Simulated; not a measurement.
## La3In (Pm-3m): electron–phonon coupling and resistivity

Question: is the lattice of La3In (Pm-3m) stable, and if so, what are its coupling constant and resistivity?

Method: DFT PBEsol, scalar-relativistic, plane waves, PAW; PAW set soft_1.

## 1. Set-up

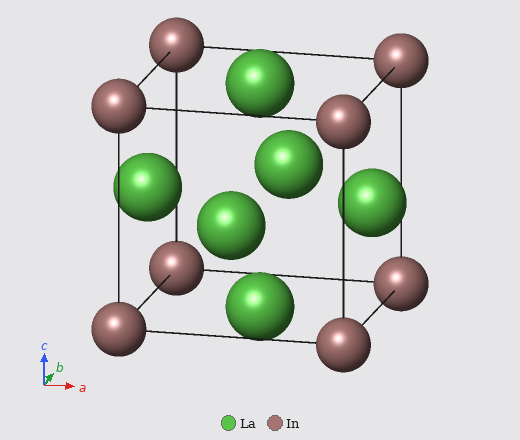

The starting structure, seen slightly off an axis (lanthanum green, indium brown). Some periodic images of atoms are drawn too.

## 2. Relaxing cell and atoms

Lattice constant and positions set the bands and the force constants, so the cell is relaxed first.

File input.yaml:

```yaml
crystal:
  lattice:
    - [5.11, 0.0, 0.0]
    - [0.0, 5.11, 0.0]
    - [0.0, 0.0, 5.11]
  atoms:
    - { symbol: La, position: [0.0, 0.5, 0.5] }
    - { symbol: La, position: [0.5, 0.0, 0.5] }
    - { symbol: La, position: [0.5, 0.5, 0.0] }
    - { symbol: In, position: [0.0, 0.0, 0.0] }
kpoints:
  mp_grid: { grid: [6, 6, 6] }
hamiltonian:
  xc: pbesol
  pseudopotentials: { kind: paw, paw: { folder: soft_1 }, xc_functional: pbe }
scf:
  occupations: { method: gaussian, width: 0.1 }
output:
  forces: true
  stress: true
  eigenvalues: true
relax:
  adjacent_minimum: "off"
  f_tol: 0.005
  max_steps: 80
  cell: { stress_tol: 0.05 }
```

Launch:

```console
dft run input.yaml --threads 16 --pin off --max-ram 92160MiB --backend cuda --events-out ev --progress --plain --runs-dir out --max-vram 78GiB
```

Numbers of over 12 decimals in the logs are rounded to 6 here.

What it wrote:

```text
Engine: dft, aarch64-unknown-linux-gnu
Pseudopotentials: kind: paw
Pseudopotential: La, paw, valence charge 11, recommended cutoff 420 eV (normal), soft_1/La.paw
Pseudopotential: In, paw, valence charge 13, recommended cutoff 420 eV (normal), soft_1/In.paw
Functional definition: PBEsol
  exchange = pbesol_x
  correlation = pbesol_c
[...]
Crystal: 4 atoms, lattice volume = 133.433 Å³
Basis set: ecut = 420 eV, 2553 PW (Γ), exchange–correlation on 72×72×72 points (8 copies of the dense FFT grid, shifted against one another)
Bands: 28, of which v1, the nominal top of the filled ones, is band 23 counted from 1 (22 counted from 0)
Symmetry: 48 space group operations
Space group: Pm-3m (ITA 221), of the structure as read, at distance tolerance 5.1e-5 Å
k-points: 20 of 216
Non-local potential: La, projectors of the file, l = 0: 3, l = 1: 2, l = 2: 2, l = 3: 3
Non-local potential: In, projectors of the file, l = 0: 2, l = 1: 2, l = 2: 2, l = 3: 1
PAW form: soft (Blöchl's): semilocal exchange-correlation on the pseudo side does not see the compensation charge
PAW frozen core: La, regenerated for the run's functional, and the local potential with it (the file was generated under x = pbe(κ = 0.804, μ = 0.219515), c = pbe(β = 0.066725))
PAW frozen core: In, regenerated for the run's functional, and the local potential with it (the file was generated under x = pbe(κ = 0.804, μ = 0.219515), c = pbe(β = 0.066725))
PAW one-centre angular grid: La, 590 points (default); XC on 64 Gauss nodes
PAW one-centre angular grid: In, 590 points (default); XC on 64 Gauss nodes
Initial density: superposition of atomic densities (chi_scale 0.1, normalization cell, long waves kept (reshape's long-wave potential 0.00 eV rms))
Initial wavefunctions: pseudopotential atomic-orbital guess
[...]
Functional: x = pbesol(κ = 0.804, μ = 0.123457), c = pbesol(β = 0.046)
SCF iter   1: F=—  HF=-24013.185211 eV  |F-HF|=—  |Δ(HF+E_count)|=         —  Δρ=4.15e-2  dr2=7.47e0  ethr=3.10e-3  ⟨swp⟩=5.8  Hψ=2882  notcnv=0
preconditioner: auto → Kerker (q_TF=auto, 2.285 Å⁻¹)  [metal: Δε(μ)=0.043 eV  Ē_g=11.061 eV  σ=0.100 eV  W_gap=0.24  n_scr=26 (ndim 8)  ℏωp=20.3 eV  f_vac=0.000  D(μ)=7.13/eV (n_scr^D=80)]
SCF iter   2: F=—  HF=-24011.609443 eV  |F-HF|=—  |Δ(HF+E_count)|=    1.58e0  Δρ=2.03e-2  dr2=1.96e0  ethr=3.10e-3  ⟨swp⟩=3.5  Hψ=1119  notcnv=0
[...]
SCF iter   8: F=-24011.083246 eV  HF=-24011.083246 eV  |F-HF|=1.01e-8  |Δ(HF+E_count)|=   6.51e-8  Δρ=2.44e-6  dr2=1.54e-8  ethr=2.17e-10  ⟨swp⟩=9.1  Hψ=3849  notcnv=0
SCF 1 converged in 8 iterations: F = -24011.083246 eV  dr2 = 1.54e-8
  greatest PAW one-centre occupation: 0.980 electrons in one spin orbital (limit 2), on the In atom at site 3 (counted from 0), in its partial waves of l = 2
relax step   1: F+E_penalty+E_count = -24011.08324595 eV  Δ(F+E_penalty+E_count) = +0.000e0 eV  max|allowed force component| = 6.510e-24 eV/Å  Δτ_max = 0.0000 Å  P = -3.225 GPa  Ω = 133.433 Å³  (8 SCF iters, dr2 threshold 1.00e-7 eV, accepted)
[...]
Crystal: 4 atoms, lattice volume = 121.947 Å³
Basis set: ecut = 420 eV, 2373 PW (Γ), exchange–correlation on 72×72×72 points (8 copies of the dense FFT grid, shifted against one another)
[...]
iter 1 solved again at ethr=2.05e-4 eV; its pass at ethr=3.10e-3 eV (dr2=9.45e-2 eV) is discarded
SCF iter   1: F=—  HF=-24011.234809 eV  |F-HF|=—  |Δ(HF+E_count)|=         —  Δρ=5.22e-3  dr2=9.58e-2  ethr=2.05e-4  ⟨swp⟩=2.0  Hψ=4163  notcnv=0
preconditioner: auto → Kerker (q_TF=auto, 2.319 Å⁻¹)  [metal: Δε(μ)=0.038 eV  Ē_g=12.004 eV  σ=0.100 eV  W_gap=0.21  n_scr=26 (ndim 8)  ℏωp=21.3 eV  f_vac=0.000  D(μ)=4.83/eV (n_scr^D=32)]
SCF iter   2: F=—  HF=-24011.214630 eV  |F-HF|=—  |Δ(HF+E_count)|=   2.02e-2  Δρ=2.98e-3  dr2=3.28e-2  ethr=2.05e-4  ⟨swp⟩=2.0  Hψ=726  notcnv=0
[...]
SCF iter   6: F=-24011.204422 eV  HF=-24011.204422 eV  |F-HF|=3.24e-8  |Δ(HF+E_count)|=   1.02e-7  Δρ=1.03e-5  dr2=1.18e-7  ethr=8.70e-10  ⟨swp⟩=10.0  Hψ=3933  notcnv=0
SCF 2 converged in 6 iterations: F = -24011.204422 eV  dr2 = 1.18e-7
  greatest PAW one-centre occupation: 0.979 electrons in one spin orbital (limit 2), on the In atom at site 3 (counted from 0), in its partial waves of l = 2
relax step   2: F+E_penalty+E_count = -24011.20442205 eV  Δ(F+E_penalty+E_count) = -1.212e-1 eV  max|allowed force component| = 2.199e-24 eV/Å  Δτ_max = 0.0000 Å  P = +0.130 GPa  Ω = 121.947 Å³  energy of the carried Pulay correction = +5.423e-4 eV  (6 SCF iters, dr2 threshold 4.00e-7 eV, accepted)
[...]
Crystal: 4 atoms, lattice volume = 122.356 Å³
[...]
iter 1 solved again at ethr=2.68e-7 eV; its pass at ethr=3.10e-3 eV (dr2=1.23e-4 eV) is discarded
[...]
SCF iter   5: F=-24011.204543 eV  HF=-24011.204543 eV  |F-HF|=1.61e-9  |Δ(HF+E_count)|=   1.27e-9  Δρ=1.08e-6  dr2=2.76e-9  ethr=9.24e-11  ⟨swp⟩=5.5  Hψ=2952  notcnv=0
SCF 3 converged in 5 iterations: F = -24011.204543 eV  dr2 = 2.76e-9
relax step   3: F+E_penalty+E_count = -24011.20454345 eV  Δ(F+E_penalty+E_count) = -1.214e-4 eV  max|allowed force component| = 2.047e-24 eV/Å  Δτ_max = 0.0000 Å  P = -0.019 GPa  Ω = 122.356 Å³  energy of the carried Pulay correction = +5.221e-4 eV  (5 SCF iters, dr2 threshold 4.25e-8 eV, accepted)
[...]
iter 1 solved again at ethr=1.06e-7 eV; its pass at ethr=3.10e-3 eV (dr2=4.90e-5 eV) is discarded
SCF iter   1: F=—  HF=-24011.204000 eV  |F-HF|=—  |Δ(HF+E_count)|=         —  Δρ=4.36e-5  dr2=3.98e-7  ethr=1.06e-7  ⟨swp⟩=4.3  Hψ=4534  notcnv=0
[...]
SCF iter   2: F=—  HF=-24011.204083 eV  |F-HF|=—  |Δ(HF+E_count)|=   8.29e-5  Δρ=2.25e-5  dr2=1.31e-7  ethr=8.65e-10  ⟨swp⟩=2.1  Hψ=995  notcnv=0
SCF iter   3: F=—  HF=-24011.204083 eV  |F-HF|=—  |Δ(HF+E_count)|=   9.91e-8  Δρ=5.01e-6  dr2=1.24e-8  ethr=2.84e-10  ⟨swp⟩=2.0  Hψ=748  notcnv=0
SCF iter   4: F=—  HF=-24011.204083 eV  |F-HF|=—  |Δ(HF+E_count)|=   1.21e-9  Δρ=3.64e-7  dr2=1.38e-10  ethr=2.69e-11  ⟨swp⟩=2.0  Hψ=991  notcnv=0
SCF iter   5: F=-24011.204083 eV  HF=-24011.204083 eV  |F-HF|=7.28e-12  |Δ(HF+E_count)|=  1.35e-10  Δρ=8.48e-8  dr2=9.74e-12  ethr=1.00e-12  ⟨swp⟩=7.4  Hψ=2807  notcnv=0
SCF 4 converged in 5 iterations: F = -24011.204083 eV  dr2 = 9.74e-12
relax step   4: F+E_penalty+E_count = -24011.20408287 eV  Δ(F+E_penalty+E_count) = +4.606e-4 eV  max|allowed force component| = 9.677e-28 eV/Å  Δτ_max = 0.0000 Å  P = -0.021 GPa  Ω = 122.356 Å³  stress off target by 2.07e-2 GPa  SCF on the basis re-selected at this cell (its energy is not comparable with the rows above)  (5 SCF iters)
basis re-selected at this cell: Δ(F+E_penalty+E_count) = +4.606e-4 eV, ΔP = -0.002 GPa vs the last step (what re-selecting the basis moved, of the pressure what is left beyond the Pulay correction that the steps carried, after the strain that the cell walked since its last selection, with what the two solves' SCF thresholds leave and, on support functions, any second-order correction that the steps lacked; it is no m [...]
SCF converged after 5 iterations
Free energy (F): -24011.204083 eV
Harris-Foulkes:  -24011.204083 eV  (|F-HF|=7.28e-12)
Internal energy: -24011.179074 eV  (E = F + TS)
E sigma→0 (E₀):  -24011.191578 eV
Entropy (-TS):   -0.025009 eV (-6.252 meV/atom)
Fermi energy:    12.095769 eV
--- Per-component energies (eV) ---
  E_band       = -87.300336
  E_kinetic    = 784.046433
  E_local      = -1898.653347  (includes V_loc(G=0)·N_el)
  E_nonlocal   = 592.681843
  E_hartree    = 729.986874
  E_xc         = -570.673082
  E_vxc        = -528.323897  (∫ρ·V_xc dr)
  E_paw        = -20122.048751  (= ΣΔE_a)
  E_vpaw       = -497.025269  (= ΣTr[D̂ρ^β])
  E_aug_tail   = 0.000137  (compensation charges beyond the density's cutoff)
  E_ewald      = -3527.262193
  E_core_change = 0.743012  (= ΣΔE_core)
  E_smearing   = -0.025009  (= −TS)
  E_closure    = 0.000000  (closes the sum)
  Σ components = -24011.204083   (vs F -24011.204083, Δ=0.00e0)
--- Forces (eV/Å), atoms counted from 1 ---
  atom   1  La     0.00000000     0.00000000     0.00000000
  atom   2  La     0.00000000     0.00000000     0.00000000
  atom   3  La     0.00000000     0.00000000    -0.00000000
  atom   4  In    -0.00000000     0.00000000    -0.00000000
  max |Σ_I F_I| component: 5.84e-28 eV/Å
--- Stress (GPa, compression-positive) ---
       -0.020681       0.000000       0.000000
        0.000000      -0.020681       0.000000
        0.000000       0.000000      -0.020681
  P = ⅓ Tr σ = -0.0207 GPa (-0.207 kbar)
--- Band table (eV; the first three rows and the last of 20) ---
  k-point 0: bands = [... 19 lower, 11.1460, 11.1460, 11.1669, 11.1669, 11.1669, 12.9727, 12.9727, 12.9727, ... 1 higher]
  k-point 1: bands = [... 19 lower, 10.8826, 11.2316, 11.2689, 11.2689, 11.4313, 12.8388, 12.8899, 12.8899, ... 1 higher]
  k-point 2: bands = [... 19 lower, 10.4093, 11.3634, 11.3634, 11.3821, 12.1753, 13.0380, 13.0380, 13.0693, ... 1 higher]
  k-point 19: bands = [... 19 lower, 11.0058, 11.0058, 12.4862, 12.4862, 12.4862, 13.4033, 13.5648, 13.5648, ... 1 higher]
--- Relaxed structure (3 steps of the walk, 3 accepted, 1 SCFs on fresh bases) ---
  F+E_penalty+E_count = -24011.20408287 eV   max|allowed force component| = 9.677e-28 eV/Å   (the final SCF, on the basis selected at the relaxed cell)
  cell:  # Å, volume = 122.3564 Å³
    - [4.964500, 0, 0]
    - [0, 4.964500, 0.0]
    - [0, 0.0, 4.964500]
  atoms:
    - { symbol: La, position: [0, 0.5, 0.5] }
    - { symbol: La, position: [0.5, 0, 0.5] }
    - { symbol: La, position: [0.5, 0.5, 0] }
    - { symbol: In, position: [0, 0, 0] }
```

Elapsed: 3.4 s, on 1 × NVIDIA GB200 with 16 threads of Arm Neoverse V2, shared host; peak memory 1.2 GiB.

Relaxation path:

| step | energy less that of the first step (eV) | largest force component (eV/Å) | pressure (GPa) | volume (Å³) |
| --- | --- | --- | --- | --- |
| 1 | 0.0000 | 0.0000 | -3.23 | 133.43 |
| 2 | -0.1212 | 0.0000 | 0.13 | 121.95 |
| 3 | -0.1213 | 0.0000 | -0.02 | 122.36 |
| 4* | -0.1208 | 0.0000 | -0.02 | 122.36 |

Relaxation steps marked * repeat the geometry before them on a plane-wave basis chosen anew for their cell, so energy and pressure can jump there.

Forces are held to the 48 operations that the run works with; a distortion that breaks them can't arise in this run.

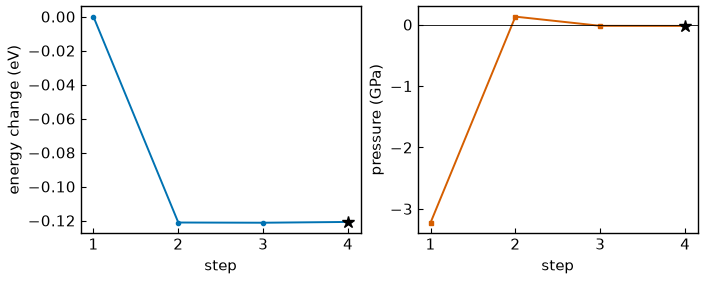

Energy and pressure along the relaxation. Stars mark steps on a basis chosen anew.

| conventional cell, symmetrised | before | after | change |
| --- | --- | --- | --- |
| a (Å) | 5.110 | 4.965 | -2.8 % |
| b (Å) | 5.110 | 4.965 | -2.8 % |
| c (Å) | 5.110 | 4.965 | -2.8 % |
| volume (Å³/atom) | 33.36 | 30.59 | -8.3 % |

Final coordinates:

```xyz
4
Lattice="4.9645 0.0000 0.0000 0.0000 4.9645 0.0000 0.0000 0.0000 4.9645" Properties=species:S:1:pos:R:3 pbc="T T T"
La    0.0000    2.4823    2.4823
La    2.4823    0.0000    2.4823
La    2.4823    2.4823    0.0000
In    0.0000    0.0000    0.0000
```

Numbers from this step:

```yaml
pressure: -0.02068 GPa
volume_per_atom: 30.59 Å³/atom
metallic_on_mesh: yes
gap_on_the_k_mesh: 0 eV
```

The largest force is now zero by symmetry and the largest stress component 0.021 GPa.

## 3. Relaxation

The cell moved far, so the relaxation is started again from the new cell to confirm it.

Changes to input.yaml since step 2:

```diff
@@ -2,5 +2,5 @@
   lattice:
-    - [5.11, 0.0, 0.0]
-    - [0.0, 5.11, 0.0]
-    - [0.0, 0.0, 5.11]
+    - [4.9645004388, 0.0, 0.0]
+    - [0.0, 4.9645004388, 0.0]
+    - [0.0, 0.0, 4.9645004388]
   atoms:
```

What it wrote:

```text
[the first part of the log is left out]
  E_aug_tail   = 0.000137  (compensation charges beyond the density's cutoff)
  E_ewald      = -3527.262193
  E_core_change = 0.743012  (= ΣΔE_core)
  E_smearing   = -0.025009  (= −TS)
  E_closure    = -0.000000  (closes the sum)
  Σ components = -24011.204083   (vs F -24011.204083, Δ=0.00e0)
[...]
--- Stress (GPa, compression-positive) ---
       -0.020680      -0.000000       0.000000
        0.000000      -0.020680       0.000000
        0.000000       0.000000      -0.020680
  P = ⅓ Tr σ = -0.0207 GPa (-0.207 kbar)
--- Band table (eV; the first three rows and the last of 20) ---
[...]
--- Relaxed structure (1 steps of the walk, 1 accepted, 1 SCFs on fresh bases) ---
[...]
cell:  # Å, volume = 122.3564 Å³
    - [4.9645004388, 0.0, 0.0]
    - [0.0, 4.9645004388, 0.0]
    - [0.0, 0.0, 4.9645004388]
  atoms:
    - { symbol: La, position: [0.0, 0.5, 0.5] }
    - { symbol: La, position: [0.5, 0.0, 0.5] }
    - { symbol: La, position: [0.5, 0.5, 0.0] }
    - { symbol: In, position: [0.0, 0.0, 0.0] }
```

Run time: 1.9 s. Hardware: 1 × NVIDIA GB200 with 16 threads; peak memory 1.1 GiB; 3.5 s of CPU time.

Little changed from the start: no atom moved by 0.005 Å and no cell edge by 0.1 %.

The largest force is now zero by symmetry and the largest stress component 0.021 GPa, small enough for phonons.

## 4. Electron–phonon run: q 2×2×2, k 4×4×4, scattering 8×8×8

Phonons, couplings and the Boltzmann equation in one run.

input.yaml, the sections that differ from step 3:

```yaml
kpoints:
  mp_grid: { grid: [4, 4, 4] }
scf:
  occupations: { method: methfessel_paxton, width: 0.2 }
output:
  eigenvalues: true
phonons:
  method: dfpt
  qmesh: [2, 2, 2]
  temperatures: { t_max: 1000, t_step: 50 }
  qpath:
    path:
      - [[0.0, 0.0, 0.0], [0.0, 0.5, 0.0], [0.5, 0.5, 0.0], [0.0, 0.0, 0.0], [0.5, 0.5, 0.5], [0.0, 0.5, 0.0]]
      - [[0.5, 0.5, 0.5], [0.5, 0.5, 0.0]]
    npoints: 6
  electrical_resistivity:
    mesh: [8, 8, 8]
    temperatures: [20.0, 50.0, 80.0, 100.0, 150.0, 200.0, 273.0, 300.0, 400.0, 500.0, 600.0, 800.0]
  superconductivity: { mesh: [8, 8, 8] }
# crystal, hamiltonian: as in step 3
# relax: removed
```

What it wrote:

```text
[the first part of the log is left out]
  E_local      = -1898.793866  (includes V_loc(G=0)·N_el)
  E_nonlocal   = 592.710944
  E_hartree    = 730.062544
  E_xc         = -570.657827
  E_vxc        = -528.304355  (∫ρ·V_xc dr)
  E_paw        = -20122.113826  (= ΣΔE_a)
  E_vpaw       = -497.113397  (= ΣTr[D̂ρ^β])
  E_aug_tail   = 0.000137  (compensation charges beyond the density's cutoff)
  E_ewald      = -3527.262193
  E_core_change = 0.743012  (= ΣΔE_core)
  E_smearing   = -0.024072  (= −TS)
  E_closure    = 0.000000  (closes the sum)
  Σ components = -24011.135848   (vs F -24011.135848, Δ=0.00e0)
--- Band table (eV; the first three rows and the last of 10) ---
  k-point 0: bands = ["-20.6261", "-20.2195", "-20.2195", "-4.9647", "-4.9647", "-4.9647", "-3.9268", "-3.9268", "-3.9268", "-3.4183", "-3.4183", "-3.4183", "-1.5880", "-1.5880", "-1.5880", "-1.5748", "-1.5748", "6.1150", "9.3357", "11.1561", "11.1561", "11.1561", "11.1583", "11.1583", "12.9830", "12.9830", "12.9830", "13.5966", "14.0303", "14.0303", "14.0303", "14.0985", "14.0985"]
  k-point 1: bands = ["-20.5757", "-20.2727", "-20.2185", "-4.8557", "-4.8557", "-4.7880", "-3.9972", "-3.9972", "-3.9717", "-3.7066", "-3.5075", "-3.5075", "-1.5875", "-1.5675", "-1.5613", "-1.5613", "-1.5526", "6.6012", "9.9468", "10.5351", "11.2909", "11.3355", "11.3355", "11.7758", "12.8905", "12.9033", "12.9033", "13.4045", "13.7982", "14.0176", "14.0176", "14.0660", "14.1003"]
  k-point 2: bands = ["-20.4932", "-20.3580", "-20.2175", "-4.7048", "-4.7048", "-4.3473", "-4.2541", "-4.1190", "-4.1190", "-4.0154", "-3.5863", "-3.5863", "-1.5871", "-1.5602", "-1.5351", "-1.5351", "-1.5315", "7.3134", "9.5251", "10.8655", "11.3547", "11.3547", "11.4597", "12.7784", "13.1596", "13.2710", "13.4024", "13.4024", "13.5432", "13.7578", "13.7578", "13.8328", "13.8340"]
  k-point 9: bands = ["-20.3523", "-20.3523", "-20.3523", "-5.5386", "-4.8291", "-4.8291", "-4.8291", "-3.4860", "-3.4860", "-3.3943", "-3.3943", "-3.3943", "-1.5851", "-1.5851", "-1.5851", "-1.5563", "-1.5563", "6.5728", "10.9893", "10.9893", "10.9893", "12.5006", "12.5006", "12.5006", "13.3855", "13.5640", "13.5640", "13.5640", "13.6971", "13.6971", "13.6971", "13.9946", "13.9946"]
--- Phonons (Γ-DFPT): 3 representative perturbations + reference (Σ response iterations 18) ---
  ASR residual: 1.582e-5 → 0.000e0 eV/Å²; symmetrization residual: 1.583e-11 eV/Å²
  ASR residual per site (eV/Å²): 1.58e-5 1.58e-5 1.58e-5 5.45e-6
  Γ frequencies (cm⁻¹): 0.00 0.00 0.00 20.96 20.96 20.96 83.56 83.56 83.56 107.12 107.12 107.12
--- Phonons (arbitrary-q DFPT): 4 irreducible q on the 2×2×2 mesh ---
  q = [0.0000, 0.0000, 0.0000] (star 1, of the zone-centre solve; hermiticity 3.23e-12, symmetrization 4.51e-12): -0.00 0.00 0.00 20.96 20.96 20.96 83.56 83.56 83.56 107.12 107.12 107.12
  q = [0.0000, 0.0000, -0.5000] (star 3, 7 solved perturbations in 90 linear systems a pass and spin channel, the states on 18 of 64 k-point pairs; hermiticity 3.82e-12, symmetrization 2.36e-12): -57.35 28.64 28.64 45.18 45.18 47.67 61.35 61.35 87.54 91.83 96.00 96.00
  q = [0.0000, -0.5000, -0.5000] (star 3, 7 solved perturbations in 90 linear systems a pass and spin channel, the states on 18 of 64 k-point pairs; hermiticity 9.82e-12, symmetrization 2.12e-13): -47.99 -32.36 47.20 47.20 52.49 53.13 54.73 73.15 73.15 94.31 101.44 101.44
  q = [-0.5000, -0.5000, -0.5000] (star 1, 3 solved perturbations in 36 linear systems a pass and spin channel, the states on 10 of 64 k-point pairs; hermiticity 9.34e-12, symmetrization 1.19e-11): -56.64 -56.64 41.86 41.86 41.86 71.56 71.56 71.56 94.45 94.45 94.45 101.72
  sum rule: each row above includes the acoustic sum rule's correction from the zone centre's row sums; it moved no ω² by more than (0.18 cm⁻¹)²
  mesh force constants: q→R imaginary residual 1.46e-17; ASR residual 1.582e-5 → 0.000e0 eV/Å²; symmetrization residual 1.776e-15 eV/Å²
  interpolated dispersion: 38 rows × 12 modes
  density of states and harmonic sums: on the 14×14×14 q-mesh, interpolated from the force constants of a 2×2×2 supercell (no non-analytic term)
  largest difference from the sums on the solved wave vectors: F 5.98e-2 eV, S 8.18e-5 and C_V 2.29e-5 eV/K
  zero-point energy: 0.043264 eV/cell   skipped modes (ω ≤ 0): 175, of them read as no rigid motion or as one in doubt: 172 (1.493e0 modes/cell left out, lowest -57.35 cm⁻¹)   left out of the sums: 1.25e-1 of the cell's modes: C_V's classical limit lies that fraction below 3 k_B per atom; for a crystal, a wire or a layer, F and S can be off by more, and a phonons.interpolated_qmesh denser along its periods is the remedy for the sampling
```

It took 5.5 s on 1 × NVIDIA GB200 with 16 threads; peak memory 1.6 GiB.

The run ended with an error.

The program's message: “electrical resistivity: the mode of lowest frequency at the wavevector [0.0000, 0.0000, -0.5000] is imaginary, -57.35 cm⁻¹ (written negative): the force constants describe an unstable lattice; relax t …”

The run stops because a mode is imaginary on the scattering mesh, where no scattering rate is defined; denser k meshes, other smearings and, between solved wavevectors, finer q meshes show whether the instability is real.

(Part 1 of 2 ends here.)

[Logs are printed without paths, hosts, clocks, repeated set-up lines and the standing remarks that a program may print on its own settings, such as how far it seeks lower states.]

[Hosts, paths, dates, database ids (printed as entryN), source tags and the programs' standing remarks are cut or masked in the printed files.]
